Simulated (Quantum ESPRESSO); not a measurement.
# Vibrational modes of CaSi₂

CaSi₂ (space group R3̄m, No. 166); a = 3.776 Å and c = 15.458 Å. Drawn is one of the zone-centre modes. The arrows give direction and relative size of each atom's displacement. Modes computed with LDA in Quantum ESPRESSO by linear response, at the computed lattice constants.

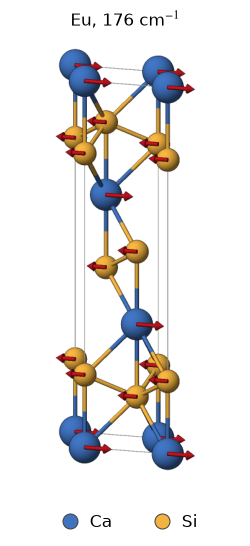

The Eu mode at 176 cm⁻¹ is twofold, so the motion can also point elsewhere; in it Ca has 58 % of the kinetic energy.

Wall times in the study that this comes from, which may hold more runs than are used here (LDA, CaSi2, 3 atoms, k-mesh 12×12×12, cutoff 72 Ry), all on 4 MPI ranks of Intel Xeon Platinum 8559C (Emerald Rapids), shared host:

| program | run | wall time |
| --- | --- | --- |
| Quantum ESPRESSO's pw.x | SCF | 93 s |
| Quantum ESPRESSO's ph.x | phonons by linear response | 26 min |

Each time is that of one step. Some steps read the files of earlier runs, which need not all be listed here.

[This study's Quantum ESPRESSO runs used version 7.5.]
